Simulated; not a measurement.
## Energy of CuPd along a strain of the cell

System: CuPd (Pm-3m, 2 atoms in the cell).
Method: Kohn-Sham DFT of a periodic cell, PBEsol, all-electron LAPW, scalar-relativistic, no spin polarisation.

The 5 runs differ only in the geometry, by a strain of the cell at fixed fractional positions. Against run 3, the strain is εxy = η. The structure derives from an entry of the Crystallography Open Database.

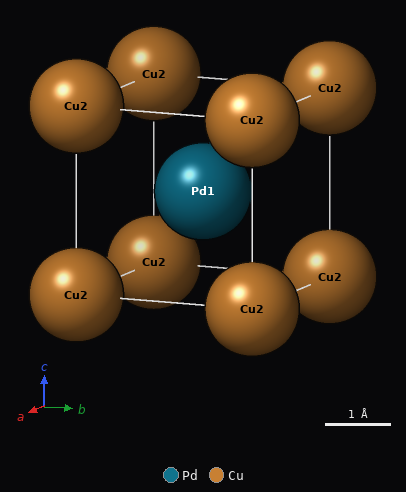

Figure 1. The structure of run 3 (spheres-only view of the cell of the calculation, seen slightly off an axis; atoms are numbered from 1 in the order of the input). An atom can appear more than once, as a periodic image.

### Input of run 3
```yaml
crystal:
  lattice:
    - [2.988, 0.0, 0.0]
    - [0.0, 2.988, 0.0]
    - [0.0, 0.0, 2.988]
  atoms:
    - { symbol: Pd, position: [0.5, 0.5, 0.5] }
    - { symbol: Cu, position: [0.0, 0.0, 0.0] }
kpoints:
  mp_grid: { grid: [9, 9, 9] }
scf:
  occupations: { method: fermi_dirac, width: 0.05 }
hamiltonian:
  xc: pbesol
  pseudopotentials: { kind: all_electron, lapw: { basis_error: 0.001 } }
output:
  forces: true
  stress: true
  eigenvalues: true
```

Command:
```bash
dft run input.yaml --threads 1 --pin off --max-ram 3072MiB --backend cpu --events-out ev --progress --plain --runs-dir out
```

Run 2 differs from it as follows:
```diff
-    - [2.988, 0.0, 0.0]
-    - [0.0, 2.988, 0.0]
+    - [2.988, -0.02988, 0.0]
+    - [-0.02988, 2.988, 0.0]
```

### Results, with one run withheld

| run | strain parameter η (%) | free energy per atom, from the lowest run given (meV) | pressure (GPa) |
| --- | --- | --- | --- |
| 1 | −2.0000 | 6.16 | −4.28 |
| 2 | −1.0000 | ? | ? |
| 3 | 0.0000 | 0.00 | −4.56 |
| 4 | 1.0000 | 1.54 | −4.49 |
| 5 | 2.0000 | 6.16 | −4.28 |

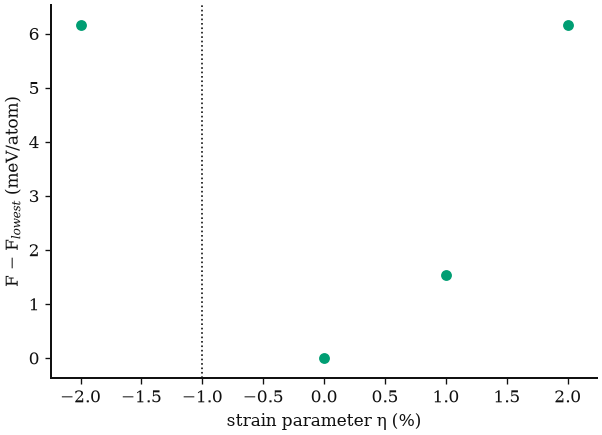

Figure 2. Free energy per atom of the runs given; the dotted line marks run 2.

What should run 2 give?

A quadratic polynomial in the coordinate, fitted to the 4 runs given, misses them by under 0.01 meV per atom. With x = η − 0.2500, it reads F = 0.09625 + 0.77 x + 1.54 x² (meV per atom). At run 2 it gives 1.54 meV per atom, and the run itself gives 1.54. The fit has its minimum at η = 0.0000 %.

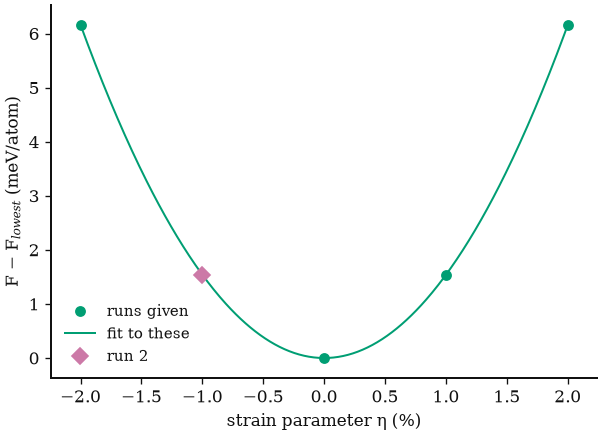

Figure 3. The fit and the withheld run.

### Output, shortened to warnings, some set-up lines, iterations and results (run 2)
```
Basis set: ecut = 300.6523635444144 eV, 315 PW (Γ), exchange–correlation at level 2
Symmetry: 8 space group operations
k-points: 125 of 729
Initial density: superposition of atomic densities (chi_scale 0.1, normalization cell, long waves kept (reshape's long-wave potential 0.00 eV rms))
[...]
SCF iter   1: F=—  HF=-182240.686457 eV  |F-HF|=—  |Δ(HF+E_count)|=         —  Δρ=7.63e-2  dr2=1.57e0  ethr=3.33e-3  ⟨swp⟩=2.0  Hψ=23796  notcnv=0
SCF iter   2: F=—  HF=-182239.546617 eV  |F-HF|=—  |Δ(HF+E_count)|=    1.14e0  Δρ=1.49e-2  dr2=3.62e-2  ethr=7.69e-5  ⟨swp⟩=2.0  Hψ=18151  notcnv=0
SCF iter   3: F=—  HF=-182238.640905 eV  |F-HF|=—  |Δ(HF+E_count)|=   9.06e-1  Δρ=1.60e-2  dr2=5.17e-2  ethr=7.69e-5  ⟨swp⟩=3.0  Hψ=12243  notcnv=0
SCF iter   4: F=—  HF=-182238.653436 eV  |F-HF|=—  |Δ(HF+E_count)|=         —  Δρ=1.94e-2  dr2=1.61e-1  ethr=7.69e-5  ⟨swp⟩=2.1  Hψ=10528  notcnv=0
SCF iter   5: F=—  HF=-182238.594285 eV  |F-HF|=—  |Δ(HF+E_count)|=   5.92e-2  Δρ=6.49e-3  dr2=1.68e-2  ethr=7.69e-5  ⟨swp⟩=2.0  Hψ=9916  notcnv=0
SCF iter   6: F=—  HF=-182238.594938 eV  |F-HF|=—  |Δ(HF+E_count)|=   6.53e-4  Δρ=1.91e-3  dr2=1.51e-3  ethr=3.58e-5  ⟨swp⟩=2.0  Hψ=10071  notcnv=0
SCF iter   7: F=—  HF=-182238.594574 eV  |F-HF|=—  |Δ(HF+E_count)|=   3.65e-4  Δρ=9.40e-4  dr2=1.96e-4  ethr=3.22e-6  ⟨swp⟩=2.0  Hψ=10294  notcnv=0
SCF iter   8: F=—  HF=-182238.594361 eV  |F-HF|=—  |Δ(HF+E_count)|=   2.13e-4  Δρ=1.63e-4  dr2=5.67e-6  ethr=4.17e-7  ⟨swp⟩=2.0  Hψ=10295  notcnv=0
SCF iter   9: F=—  HF=-182238.594362 eV  |F-HF|=—  |Δ(HF+E_count)|=   6.96e-7  Δρ=9.02e-5  dr2=3.79e-6  ethr=1.21e-8  ⟨swp⟩=2.0  Hψ=10294  notcnv=0
SCF iter  10: F=—  HF=-182238.594361 eV  |F-HF|=—  |Δ(HF+E_count)|=   8.04e-7  Δρ=3.02e-5  dr2=4.06e-7  ethr=8.05e-9  ⟨swp⟩=2.0  Hψ=10294  notcnv=0
SCF iter  11: F=-182238.594361 eV  HF=-182238.594361 eV  |F-HF|=2.62e-8  |Δ(HF+E_count)|=   1.08e-7  Δρ=8.49e-6  dr2=2.42e-8  ethr=8.64e-10  ⟨swp⟩=2.0  Hψ=10294  notcnv=0
SCF 1 converged in 11 iterations: F = -182238.594361 eV  dr2 = 2.42e-8
SCF converged after 11 iterations
Free energy (F): -182238.594361 eV
Harris-Foulkes:  -182238.594361 eV  (|F-HF|=2.62e-8)
Internal energy: -182238.580101 eV  (E = F + TS)
E sigma→0 (E₀):  -182238.587231 eV
Entropy (-TS):   -0.014260 eV (-7.130 meV/atom)
Fermi energy:    18.649265 eV
--- Per-component energies (eV) ---
  E_band       = -3512.816277
  E_kinetic    = 188980.128846
  E_xc         = -5659.160317
  E_electrostatic = -365559.548629  (all electrons and nuclei)
  E_smearing   = -0.014260  (= −TS)
  E_closure    = 0.000000  (closes the sum)
  E_atoms      = -182229.607671  (free atoms, spherical and without spin; not in F)
  Σ components = -182238.594361   (vs F -182238.594361, Δ=0.00e0)
  Basis errors (estimates in eV, not in F): energy 2.8e-4 per atom: plane waves 2.4e-4 (1.3e-4 summed), levels above the bands 1.1e-91, relativity 1.5e-8, radial functions 3.1e-5, core shells 3.0e-7; eigenvalues (radial functions only) 1.0e-6; not estimated: angular momenta, meshes, grids; target …
--- Forces (eV/Å), atoms counted from 1 ---
  atom   1  Pd    -0.00000000     0.00000000     0.00000000
  atom   2  Cu    -0.00000000    -0.00000000     0.00000000
  max |Σ_I F_I| component: 6.31e-30 eV/Å
--- Stress (GPa, compression-positive) ---
       -4.506424       1.903506       0.000000
        1.903506      -4.506424       0.000000
        0.000000       0.000000      -4.452981
  P = ⅓ Tr σ = -4.4886 GPa (-44.886 kbar)
```

Timing: 5 timed runs behind this (PBEsol single point; inputs of 2 atoms) took 12 to 37 s of wall time each (median 37 s), on one thread of Arm Neoverse V2. The hosts were shared, and the program was a development build.
